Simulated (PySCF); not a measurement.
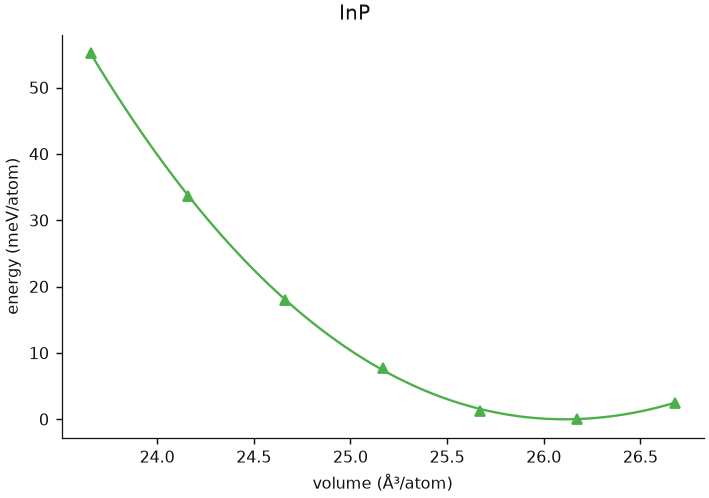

Figure. Energy against volume for InP, space group F-43m (No. 216).

A third-order Birch–Murnaghan fit gives V0 = 26.11 Å³/atom, B0 = 66.3 GPa and B′ = 3.5. The energy is 55.16 meV/atom at volume 23.66 Å³/atom and 2.50 meV/atom at 26.68 Å³/atom; the lowest computed point is at volume 26.17 Å³/atom (0.07 meV/atom).

Computed with PySCF 2.14.0: periodic DFT in Gaussian orbitals, no spin polarisation; energies at scaled volumes of the given cell, shape and fractions fixed, counted from the fit's minimum, third-order Birch-Murnaghan fit. Level: PBEsol.

| setting | value |
| --- | --- |
| k mesh | 3×3×3 |
| occupations | Fermi–Dirac |
| smearing width | 0.05 eV |
| potentials | DZVP MOLOPT SR/GTH PBE |
| density cutoff | 93 Ha |
| program settings | basis In DZVP-MOLOPT-SR-GTH-q13, basis P DZVP-MOLOPT-SR-GTH-q5 |

Cell as given: a = 4.144 Å, b = 4.144 Å, c = 4.144 Å, α = 60.00°, β = 60.00°, γ = 60.00°; 2 atoms.

Keep in mind: coarse k mesh.

Time and hardware: the PySCF run behind this (2 atoms in its input) took 20 min of wall time on 4 threads of Arm Neoverse V2. The host was shared with other jobs, which can slow a run.
